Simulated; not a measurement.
Input

```
crystal:
  lattice:
    - [4.8051009206, 0.0, 0.0]
    - [-2.4025504603, 4.161339465, 0.0]
    - [0.0, 0.0, 6.5988658849]
  atoms:
    - { symbol: Ta, position: [0.5, 0.0, 0.5] }
    - { symbol: Ta, position: [0.5, 0.5, 0.8333333333] }
    - { symbol: Ta, position: [0.0, 0.5, 0.1666666667] }
    - { symbol: Si, position: [0.1589199921, 0.3178399842, 0.5] }
    - { symbol: Si, position: [0.8410800079, 0.1589199921, 0.8333333333] }
    - { symbol: Si, position: [0.6821600158, 0.8410800079, 0.1666666667] }
    - { symbol: Si, position: [0.8410800079, 0.6821600158, 0.5] }
    - { symbol: Si, position: [0.1589199921, 0.8410800079, 0.8333333333] }
    - { symbol: Si, position: [0.3178399842, 0.1589199921, 0.1666666667] }
    - { symbol: H, position: [0.0077466745, -0.9845066509, 1.3333333333] }
basis:
  ecutwfc: 420
kpoints:
  mp_grid: { grid: [9, 9, 6] }
hamiltonian:
  xc: pbe
scf:
  occupations: { method: gaussian, width: 0.15 }
output:
  forces: true
  stress: true
  eigenvalues: true
  write_density: true
  write_potential: true
  elf: true
  volumetric_format: npy
```

Launched as:

```sh
dft run input.yaml --threads 4 --pin off --max-ram 8192MiB --backend cpu --events-out ev --progress --plain --runs-dir out
```

Not relaxed (largest force 1.7 eV/Å); computed pressure about 5 GPa in this cell.

All numbers below come from an electronic-structure code, DFT PBE, scalar-relativistic, plane waves, PAW.

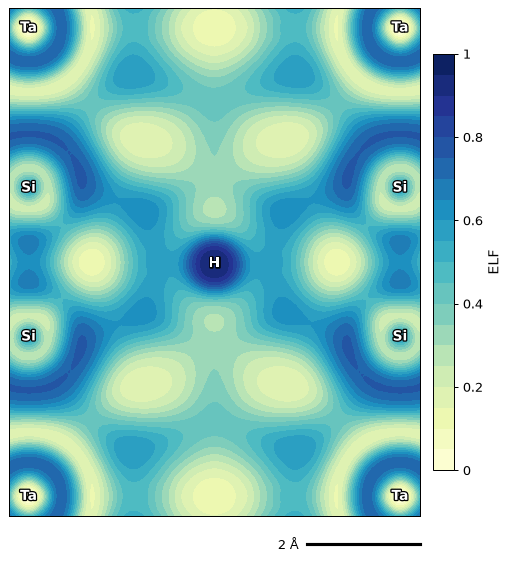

Ta$_{3}$Si$_{6}$H (distorted or defective cell). ELF on the (110) plane of the calculation cell.

Describe what can be read from this map.

Answer.
- Atoms in the plane: Ta, Si and H.
- Si–Si (2.65 Å): the ELF peaks at about 0.70 between the atoms.
- The features right at Ta lie inside the PAW spheres, where the map follows smoothed inner orbitals and isn't to be read closely.

Cost: the PBE single point behind this (10 atoms in its input) took 37 s on 4 threads of Arm Neoverse V2, with a peak memory of 1.1 GiB. The host was shared, and the program was a development build.
